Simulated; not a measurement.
# CH3AlBrF: geometry relaxation

The run: geometry relaxation of CH3AlBrF. Method and program: RKS PBE0-D4/def2-TZVP.

Figures and captions count atoms from 1; the log counts them from 0 in places.

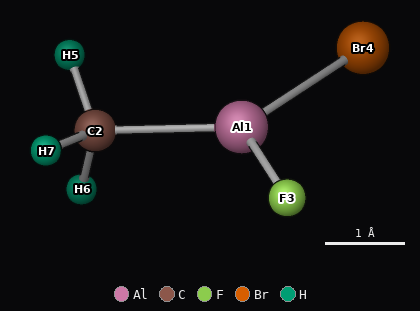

Figure 1. The starting structure (ball-and-stick view, seen at a tilt; atoms are numbered from 1 in the order of the input). Sticks mark near contacts.

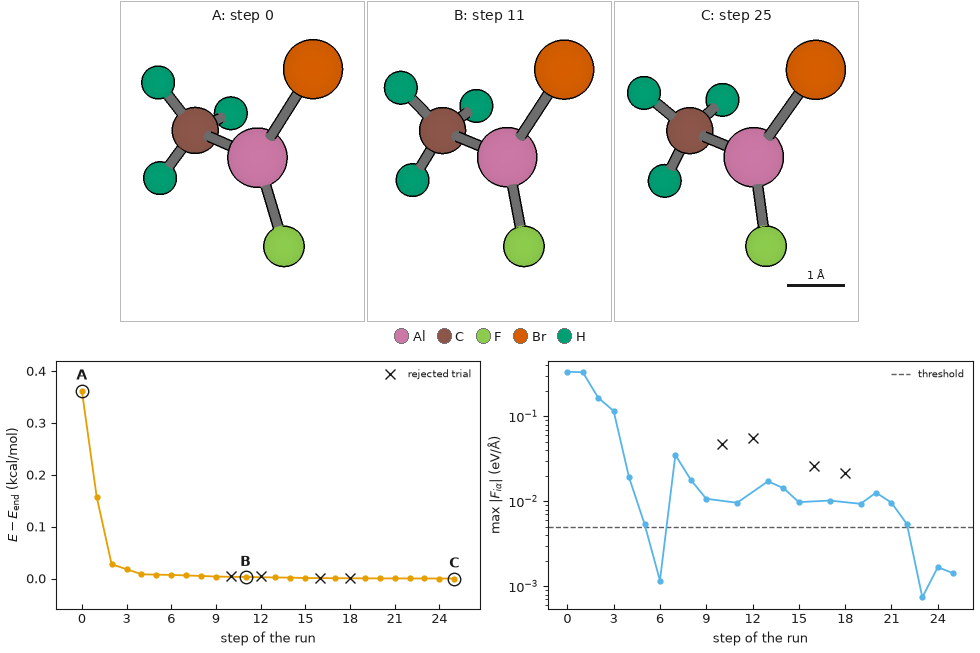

Figure 2. Frames of the relaxation (ball-and-stick view, seen at a tilt) above the curves, on which the letters mark them (the first geometry is step 0 here and step 1 in the log).

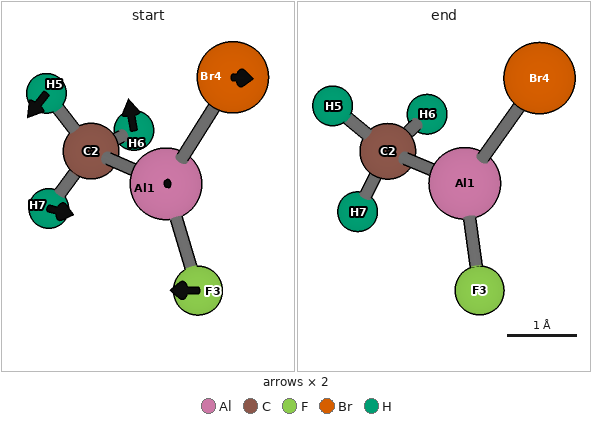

Figure 3. Before (left) and after (right) the relaxation, at one scale (ball-and-stick view, seen at a tilt). The black arrows give the displacements, magnified 2 times. The atom that moves furthest after the best rigid fit is F3 (0.27 Å). By element the largest moves are F 0.27 Å, H 0.25 Å, Br 0.20 Å, Al 0.05 Å, C 0.02 Å. Among the contacts that change: Al1–Br4 2.256 → 2.247 Å, Al1–F3 1.649 → 1.645 Å. After 25 geometry steps the energy has fallen by 0.36 kcal/mol. The largest force component goes from 0.34 to 0.0014 eV/Å. The line search rejected the trial steps at points 10, 12, 16, 18 (counted from 0) and went back. (Atoms are counted from 1 in the order of the input.)

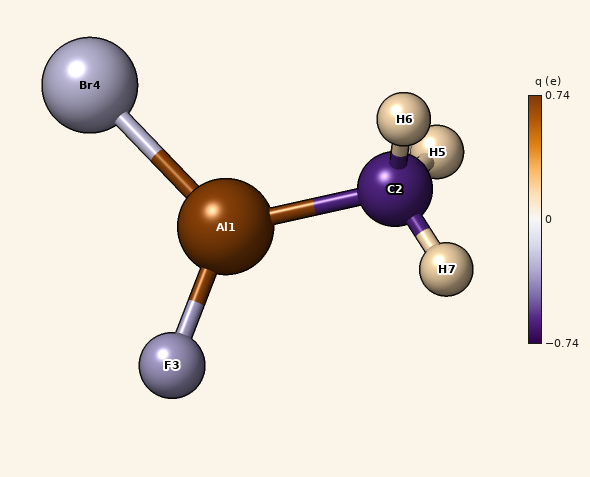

Figure 4. Mulliken charges, as the colour of each atom (ball-and-stick view, seen at a tilt; atoms are numbered from 1 in the order of the input). By element: Al +0.70, C −0.60, F −0.33, Br −0.25 and H +0.16 e.

The input that produced these results follows, with the program's output.

## The input
```yaml
crystal:
  periodic: [false, false, false]
  atoms:
    - {symbol: Al, position_ang: [-0.541678, 0.573457, 0.303049]}
    - {symbol: C, position_ang: [0.327970, -1.119944, 0.612736]}
    - {symbol: F, position_ang: [-2.064088, 0.649258, -0.326947]}
    - {symbol: Br, position_ang: [0.311720, 2.513340, 1.076777]}
    - {symbol: H, position_ang: [1.410194, -1.036906, 0.486057]}
    - {symbol: H, position_ang: [0.147881, -1.459497, 1.637072]}
    - {symbol: H, position_ang: [-0.046074, -1.892039, -0.063676]}
basis:
  gaussian: {orbitals: def2-TZVP}
hamiltonian: {xc: pbe0, dispersion: d4}
relax: {f_tol: 0.005, max_steps: 200}
```

Run as:
```bash
dft run in.yaml --threads 4 --pin off --events-out ev --progress --plain --max-ram 9574MiB
```

## Log
```
Functional definition: PBE0
  name "PBE0"
  cite "Adamo & Barone, J. Chem. Phys. 110, 6158 (1999) doi:10.1063/1.478522"
  cite "Perdew, Burke & Ernzerhof, Phys. Rev. Lett. 77, 3865 (1996) doi:10.1103/PhysRevLett.77.3865"
  parent pbe
  parameter a = 0.25
  parameter kappa = 0.804
  parameter beta = 0.06672455060314922
  exchange = (1 - a)*pbe_x(kappa = kappa, mu = beta*pi^2/3) + a*exact_x
  correlation = pbe_c(beta = beta)
1160 factors; their error is unknown
mean field evaluation 1: about -80429.2118 eV, gradient 6.2e1 eV
mean field evaluation 2: about -80423.4096 eV, gradient 8.2e1 eV
mean field evaluation 4: about -80436.6143 eV, gradient 4.2e0 eV
mean field evaluation 8: about -80437.1004 eV, gradient 4.3e-1 eV
mean field evaluation 16: about -80437.1005 eV, gradient 3.6e-5 eV
mean field -80437.10052374 eV, -2956.0089220225 hartree, gradient 3.6e-5 eV, S^2 0.000000; 0 other end points of the search recorded, 0 dependent functions left out
the calculation of the forces begins
reference -80437.10055275 eV, -2956.0089230884 hartree; 33, 33 occupied and 132, 132 virtual orbitals, 1160 factors
relax step   1: F+E_penalty+E_count = -80437.21148893 eV  Δ(F+E_penalty+E_count) = +0.000e0 eV  max|allowed force component| = 3.350e-1 eV/Å  Δτ_max = 0.0000 Å  (26 SCF iters, accepted)
these checks for a lower state are left out or cut short: starts, cluster_reference, orbital_swaps, neighbouring_geometries, increment
1160 factors; their error is unknown
mean field -80437.10964106 eV, -2956.0092570777 hartree, gradient 6.4e-6 eV, S^2 0.000000; 0 other end points of the search recorded, 0 dependent functions left out
[... from here on the field's lines of each further geometry are left out, up to the last ...]
relax step   2: F+E_penalty+E_count = -80437.22039877 eV  Δ(F+E_penalty+E_count) = -8.910e-3 eV  max|allowed force component| = 3.310e-1 eV/Å  Δτ_max = 0.0982 Å  (31 SCF iters, accepted)
relax step   3: F+E_penalty+E_count = -80437.22601233 eV  Δ(F+E_penalty+E_count) = -5.614e-3 eV  max|allowed force component| = 1.659e-1 eV/Å  Δτ_max = 0.0337 Å  (31 SCF iters, accepted)
relax step   4: F+E_penalty+E_count = -80437.22642232 eV  Δ(F+E_penalty+E_count) = -4.100e-4 eV  max|allowed force component| = 1.159e-1 eV/Å  Δτ_max = 0.0022 Å  (32 SCF iters, accepted)
relax step   5: F+E_penalty+E_count = -80437.22684585 eV  Δ(F+E_penalty+E_count) = -4.235e-4 eV  max|allowed force component| = 1.911e-2 eV/Å  Δτ_max = 0.0121 Å  (31 SCF iters, accepted)
relax step   6: F+E_penalty+E_count = -80437.22688350 eV  Δ(F+E_penalty+E_count) = -3.765e-5 eV  max|allowed force component| = 5.428e-3 eV/Å  Δτ_max = 0.0102 Å  (31 SCF iters, accepted)
relax step   7: F+E_penalty+E_count = -80437.22689983 eV  Δ(F+E_penalty+E_count) = -1.633e-5 eV  max|allowed force component| = 1.169e-3 eV/Å  Δτ_max = 0.0055 Å  (31 SCF iters, accepted)
relax step   8: F+E_penalty+E_count = -80437.22694812 eV  Δ(F+E_penalty+E_count) = -4.828e-5 eV  max|allowed force component| = 3.515e-2 eV/Å  Δτ_max = 0.0453 Å  (30 SCF iters, accepted)
relax step   9: F+E_penalty+E_count = -80437.22698697 eV  Δ(F+E_penalty+E_count) = -3.885e-5 eV  max|allowed force component| = 1.793e-2 eV/Å  Δτ_max = 0.0031 Å  (32 SCF iters, accepted)
relax step  10: F+E_penalty+E_count = -80437.22703972 eV  Δ(F+E_penalty+E_count) = -5.275e-5 eV  max|allowed force component| = 1.072e-2 eV/Å  Δτ_max = 0.0196 Å  (31 SCF iters, accepted)
relax step  11: F+E_penalty+E_count = -80437.22700025 eV  Δ(F+E_penalty+E_count) = +3.947e-5 eV  max|allowed force component| = 4.704e-2 eV/Å  Δτ_max = 0.0507 Å  (30 SCF iters, rejected (line search))
relax step  12: F+E_penalty+E_count = -80437.22707707 eV  Δ(F+E_penalty+E_count) = -3.735e-5 eV  max|allowed force component| = 9.621e-3 eV/Å  Δτ_max = 0.0247 Å  (31 SCF iters, accepted)
relax step  13: F+E_penalty+E_count = -80437.22700734 eV  Δ(F+E_penalty+E_count) = +6.974e-5 eV  max|allowed force component| = 5.517e-2 eV/Å  Δτ_max = 0.0495 Å  (30 SCF iters, rejected (line search))
relax step  14: F+E_penalty+E_count = -80437.22711674 eV  Δ(F+E_penalty+E_count) = -3.967e-5 eV  max|allowed force component| = 1.720e-2 eV/Å  Δτ_max = 0.0247 Å  (30 SCF iters, accepted)
relax step  15: F+E_penalty+E_count = -80437.22712872 eV  Δ(F+E_penalty+E_count) = -1.198e-5 eV  max|allowed force component| = 1.432e-2 eV/Å  Δτ_max = 0.0060 Å  (32 SCF iters, accepted)
relax step  16: F+E_penalty+E_count = -80437.22716111 eV  Δ(F+E_penalty+E_count) = -3.239e-5 eV  max|allowed force component| = 9.783e-3 eV/Å  Δτ_max = 0.0198 Å  (30 SCF iters, accepted)
relax step  17: F+E_penalty+E_count = -80437.22714066 eV  Δ(F+E_penalty+E_count) = +2.045e-5 eV  max|allowed force component| = 2.633e-2 eV/Å  Δτ_max = 0.0356 Å  (31 SCF iters, rejected (line search))
relax step  18: F+E_penalty+E_count = -80437.22717759 eV  Δ(F+E_penalty+E_count) = -1.648e-5 eV  max|allowed force component| = 1.022e-2 eV/Å  Δτ_max = 0.0176 Å  (31 SCF iters, accepted)
relax step  19: F+E_penalty+E_count = -80437.22717409 eV  Δ(F+E_penalty+E_count) = +3.502e-6 eV  max|allowed force component| = 2.133e-2 eV/Å  Δτ_max = 0.0295 Å  (30 SCF iters, rejected (line search))
relax step  20: F+E_penalty+E_count = -80437.22718926 eV  Δ(F+E_penalty+E_count) = -1.167e-5 eV  max|allowed force component| = 9.348e-3 eV/Å  Δτ_max = 0.0147 Å  (32 SCF iters, accepted)
relax step  21: F+E_penalty+E_count = -80437.22719290 eV  Δ(F+E_penalty+E_count) = -3.642e-6 eV  max|allowed force component| = 1.267e-2 eV/Å  Δτ_max = 0.0185 Å  (30 SCF iters, accepted)
relax step  22: F+E_penalty+E_count = -80437.22719643 eV  Δ(F+E_penalty+E_count) = -3.531e-6 eV  max|allowed force component| = 9.636e-3 eV/Å  Δτ_max = 0.0047 Å  (31 SCF iters, accepted)
relax step  23: F+E_penalty+E_count = -80437.22719945 eV  Δ(F+E_penalty+E_count) = -3.012e-6 eV  max|allowed force component| = 5.400e-3 eV/Å  Δτ_max = 0.0015 Å  (32 SCF iters, accepted)
relax step  24: F+E_penalty+E_count = -80437.22720205 eV  Δ(F+E_penalty+E_count) = -2.605e-6 eV  max|allowed force component| = 7.417e-4 eV/Å  Δτ_max = 0.0061 Å  (32 SCF iters, accepted)
relax step  25: F+E_penalty+E_count = -80437.22720323 eV  Δ(F+E_penalty+E_count) = -1.183e-6 eV  max|allowed force component| = 1.677e-3 eV/Å  Δτ_max = 0.0078 Å  (32 SCF iters, accepted)
the calculation of the forces begins
reference -80437.11618705 eV, -2956.0094976384 hartree; 33, 33 occupied and 132, 132 virtual orbitals, 1160 factors
relax step  26: F+E_penalty+E_count = -80437.22720340 eV  Δ(F+E_penalty+E_count) = -1.648e-7 eV  max|allowed force component| = 1.426e-3 eV/Å  Δτ_max = 0.0061 Å  (31 SCF iters, accepted)
1160 factors; their error is unknown
mean field evaluation 192: about -80436.6647 eV, gradient 4.3e-1 eV
mean field -80437.11615793 eV, -2956.0094965684 hartree, gradient 1.4e-5 eV, S^2 0.000000; 1 other end points of the search recorded, 0 dependent functions left out
the calculation of the forces begins
reference -80437.11618705 eV, -2956.0094976384 hartree; 33, 33 occupied and 132, 132 virtual orbitals, 1160 factors
Total energy: -80437.22723252 eV, -2956.0135784842 hartree
Atom 0 at    -0.561009     0.567407     0.351487 Å, force     0.001351     0.000765    -0.000012 eV/Å
Atom 1 at     0.317490    -1.126545     0.625362 Å, force     0.000525    -0.001160     0.000724 eV/Å
Atom 2 at    -1.927108     0.691382    -0.556484 Å, force    -0.001426    -0.000181    -0.000676 eV/Å
Atom 3 at     0.203938     2.484262     1.240479 Å, force     0.000056    -0.000544     0.000179 eV/Å
Atom 4 at     1.346356    -1.087994     0.256918 Å, force    -0.001092     0.000101     0.000365 eV/Å
Atom 5 at     0.370236    -1.362183     1.691894 Å, force     0.000038     0.000060    -0.001169 eV/Å
Atom 6 at    -0.203978    -1.938660     0.115411 Å, force     0.000548     0.000959     0.000589 eV/Å
Dipole moment:     0.222630    -0.376451     0.079815 e Å
```

## Trajectory as extended XYZ (Å, eV, eV/Å), 15 of the 26 frames kept, from step=1 to step=26
```
7
Properties=species:S:1:pos:R:3:forces:R:3 step=1 energy=-80437.21149
Al   -0.5417    0.5735    0.3030   -0.1986   0.0410   0.3350
C     0.3280   -1.1199    0.6127    0.0852  -0.0255  -0.1797
F    -2.0641    0.6493   -0.3269    0.1709   0.0173  -0.0576
Br    0.3117    2.5133    1.0768   -0.0201  -0.0792  -0.1257
H     1.4102   -1.0369    0.4861   -0.0079  -0.0135   0.0065
H     0.1479   -1.4595    1.6371   -0.0371   0.0599   0.0104
H    -0.0461   -1.8920   -0.0637    0.0077   0.0001   0.0110
7
Properties=species:S:1:pos:R:3:forces:R:3 step=3 energy=-80437.22601
Al   -0.5644    0.5685    0.3632   -0.1267   0.0213  -0.0684
C     0.3267   -1.1235    0.6160    0.0025  -0.0046  -0.0159
F    -2.0395    0.6568   -0.3738    0.1659  -0.0012   0.0816
Br    0.3068    2.5187    1.0714   -0.0246  -0.0397  -0.0189
H     1.4045   -1.0333    0.4593   -0.0208   0.0123   0.0105
H     0.1765   -1.4682    1.6439    0.0106  -0.0084   0.0009
H    -0.0648   -1.8914   -0.0550   -0.0069   0.0203   0.0102
7
Properties=species:S:1:pos:R:3:forces:R:3 step=5 energy=-80437.22685
Al   -0.5637    0.5676    0.3655   -0.0100   0.0076  -0.0044
C     0.3247   -1.1235    0.6183    0.0077  -0.0191  -0.0056
F    -2.0279    0.6578   -0.3789   -0.0007   0.0031  -0.0009
Br    0.3001    2.5176    1.0724    0.0009   0.0007   0.0009
H     1.4005   -1.0315    0.4527    0.0010   0.0014   0.0002
H     0.1855   -1.4713    1.6463    0.0005  -0.0012   0.0051
H    -0.0732   -1.8890   -0.0512    0.0006   0.0075   0.0047
7
Properties=species:S:1:pos:R:3:forces:R:3 step=6 energy=-80437.22688
Al   -0.5650    0.5670    0.3641    0.0054   0.0045   0.0036
C     0.3247   -1.1242    0.6188    0.0008   0.0014  -0.0011
F    -2.0253    0.6609   -0.3875   -0.0010  -0.0007  -0.0014
Br    0.2972    2.5151    1.0800   -0.0021  -0.0034  -0.0011
H     1.3993   -1.0326    0.4443   -0.0042   0.0004  -0.0003
H     0.1938   -1.4666    1.6498    0.0004  -0.0005  -0.0015
H    -0.0787   -1.8920   -0.0444    0.0007  -0.0017   0.0018
7
Properties=species:S:1:pos:R:3:forces:R:3 step=8 energy=-80437.22695
Al   -0.5650    0.5671    0.3612   -0.0201  -0.0135  -0.0138
C     0.3222   -1.1250    0.6199    0.0048  -0.0133   0.0216
F    -2.0044    0.6680   -0.4301    0.0159   0.0012   0.0096
Br    0.2783    2.5061    1.1194    0.0020   0.0091   0.0038
H     1.3895   -1.0400    0.3983   -0.0193  -0.0105   0.0035
H     0.2355   -1.4417    1.6647    0.0052   0.0114  -0.0351
H    -0.1102   -1.9069   -0.0084    0.0115   0.0156   0.0104
7
Properties=species:S:1:pos:R:3:forces:R:3 step=10 energy=-80437.22704
Al   -0.5645    0.5669    0.3596    0.0029   0.0018   0.0010
C     0.3221   -1.1250    0.6203    0.0054  -0.0055   0.0034
F    -1.9968    0.6703   -0.4429    0.0002   0.0001   0.0000
Br    0.2701    2.5051    1.1326   -0.0018  -0.0027  -0.0007
H     1.3864   -1.0470    0.3835   -0.0107  -0.0011   0.0008
H     0.2492   -1.4326    1.6680    0.0003   0.0030  -0.0087
H    -0.1207   -1.9100    0.0040    0.0036   0.0044   0.0041
7
Properties=species:S:1:pos:R:3:forces:R:3 step=12 energy=-80437.22708
Al   -0.5646    0.5667    0.3596    0.0047   0.0057  -0.0096
C     0.3213   -1.1253    0.6211    0.0023  -0.0080   0.0039
F    -1.9849    0.6740   -0.4636    0.0003  -0.0012   0.0036
Br    0.2591    2.5020    1.1511   -0.0021  -0.0034   0.0017
H     1.3807   -1.0536    0.3610   -0.0090   0.0020   0.0015
H     0.2701   -1.4206    1.6735    0.0014  -0.0001  -0.0063
H    -0.1358   -1.9155    0.0223    0.0025   0.0050   0.0051
7
Properties=species:S:1:pos:R:3:forces:R:3 step=13 energy=-80437.22701 accepted=F
Al   -0.5625    0.5670    0.3546   -0.0187   0.0145  -0.0107
C     0.3200   -1.1256    0.6223    0.0219  -0.0453   0.0093
F    -1.9630    0.6806   -0.5026    0.0238  -0.0011   0.0142
Br    0.2372    2.4947    1.1902   -0.0049  -0.0104  -0.0048
H     1.3696   -1.0677    0.3168   -0.0514  -0.0035   0.0165
H     0.3106   -1.3944    1.6843    0.0035   0.0089  -0.0552
H    -0.1659   -1.9269    0.0594    0.0258   0.0368   0.0307
7
Properties=species:S:1:pos:R:3:forces:R:3 step=15 energy=-80437.22713
Al   -0.5630    0.5670    0.3558   -0.0060   0.0059  -0.0029
C     0.3204   -1.1255    0.6219    0.0059  -0.0138   0.0022
F    -1.9715    0.6780   -0.4875    0.0084  -0.0002   0.0045
Br    0.2456    2.4971    1.1756   -0.0021  -0.0044  -0.0019
H     1.3734   -1.0622    0.3338   -0.0142  -0.0003   0.0039
H     0.2953   -1.4042    1.6798    0.0014   0.0029  -0.0143
H    -0.1542   -1.9225    0.0457    0.0067   0.0098   0.0085
7
Properties=species:S:1:pos:R:3:forces:R:3 step=17 energy=-80437.22714 accepted=F
Al   -0.5636    0.5667    0.3546   -0.0095   0.0052  -0.0208
C     0.3182   -1.1263    0.6241    0.0062  -0.0128   0.0142
F    -1.9443    0.6867   -0.5331    0.0174  -0.0014   0.0162
Br    0.2215    2.4880    1.2165   -0.0043  -0.0030   0.0006
H     1.3571   -1.0758    0.2848   -0.0221  -0.0030   0.0060
H     0.3429   -1.3777    1.6890    0.0008   0.0023  -0.0263
H    -0.1859   -1.9339    0.0891    0.0114   0.0128   0.0101
7
Properties=species:S:1:pos:R:3:forces:R:3 step=19 energy=-80437.22717 accepted=F
Al   -0.5621    0.5671    0.3529   -0.0129   0.0012  -0.0122
C     0.3179   -1.1265    0.6246    0.0089  -0.0114   0.0067
F    -1.9382    0.6887   -0.5414    0.0145  -0.0015   0.0107
Br    0.2147    2.4868    1.2255   -0.0009  -0.0010   0.0004
H     1.3533   -1.0804    0.2744   -0.0190  -0.0032   0.0068
H     0.3529   -1.3720    1.6904    0.0003   0.0030  -0.0213
H    -0.1926   -1.9361    0.0987    0.0092   0.0128   0.0090
7
Properties=species:S:1:pos:R:3:forces:R:3 step=21 energy=-80437.22719
Al   -0.5616    0.5672    0.3523   -0.0120   0.0015  -0.0087
C     0.3179   -1.1265    0.6247    0.0046  -0.0040   0.0026
F    -1.9364    0.6891   -0.5438    0.0127  -0.0013   0.0086
Br    0.2127    2.4864    1.2282   -0.0006  -0.0011  -0.0002
H     1.3520   -1.0820    0.2715   -0.0089  -0.0019   0.0032
H     0.3558   -1.3701    1.6904    0.0001   0.0012  -0.0096
H    -0.1945   -1.9364    0.1017    0.0042   0.0057   0.0041
7
Properties=species:S:1:pos:R:3:forces:R:3 step=22 energy=-80437.22720
Al   -0.5617    0.5672    0.3525   -0.0091   0.0008  -0.0066
C     0.3181   -1.1264    0.6245    0.0022  -0.0017   0.0016
F    -1.9387    0.6883   -0.5401    0.0096  -0.0009   0.0064
Br    0.2149    2.4870    1.2248   -0.0004  -0.0004   0.0000
H     1.3535   -1.0807    0.2756   -0.0044  -0.0010   0.0015
H     0.3518   -1.3723    1.6897    0.0001   0.0006  -0.0047
H    -0.1919   -1.9354    0.0980    0.0019   0.0026   0.0019
7
Properties=species:S:1:pos:R:3:forces:R:3 step=24 energy=-80437.22720
Al   -0.5614    0.5673    0.3520   -0.0001  -0.0001  -0.0003
C     0.3179   -1.1264    0.6248    0.0003  -0.0007   0.0002
F    -1.9345    0.6892   -0.5457   -0.0001   0.0000  -0.0001
Br    0.2109    2.4861    1.2303    0.0002   0.0002   0.0002
H     1.3510   -1.0835    0.2691   -0.0002   0.0002   0.0000
H     0.3582   -1.3687    1.6904    0.0001   0.0001  -0.0002
H    -0.1962   -1.9364    0.1041    0.0000   0.0003   0.0001
7
Properties=species:S:1:pos:R:3:forces:R:3 step=26 energy=-80437.22720
Al   -0.5610    0.5674    0.3515    0.0014   0.0008   0.0000
C     0.3175   -1.1265    0.6254    0.0005  -0.0012   0.0007
F    -1.9271    0.6914   -0.5565   -0.0014  -0.0002  -0.0007
Br    0.2039    2.4843    1.2405    0.0001  -0.0005   0.0002
H     1.3464   -1.0880    0.2569   -0.0011   0.0001   0.0004
H     0.3702   -1.3622    1.6919    0.0000   0.0001  -0.0012
H    -0.2040   -1.9387    0.1154    0.0005   0.0010   0.0006
```

## Key numbers

| quantity | value |
| --- | --- |
| outcome | converged |
| total energy | −80437.2272 eV |
| mean-field energy | −80437.1162 eV |
| dispersion energy | −0.1110 eV |
| SCF solution under orbital rotations | stable |
| largest force (length of the vector) at the end | 0.002 eV/Å |
| dipole moment | 2.14 D |
| hardware | 4 threads of Arm Neoverse V2, 23 GiB of memory available, shared host |
| wall time | 61 s (CPU time 3.7 min) |
| peak memory | 0.46 GiB |
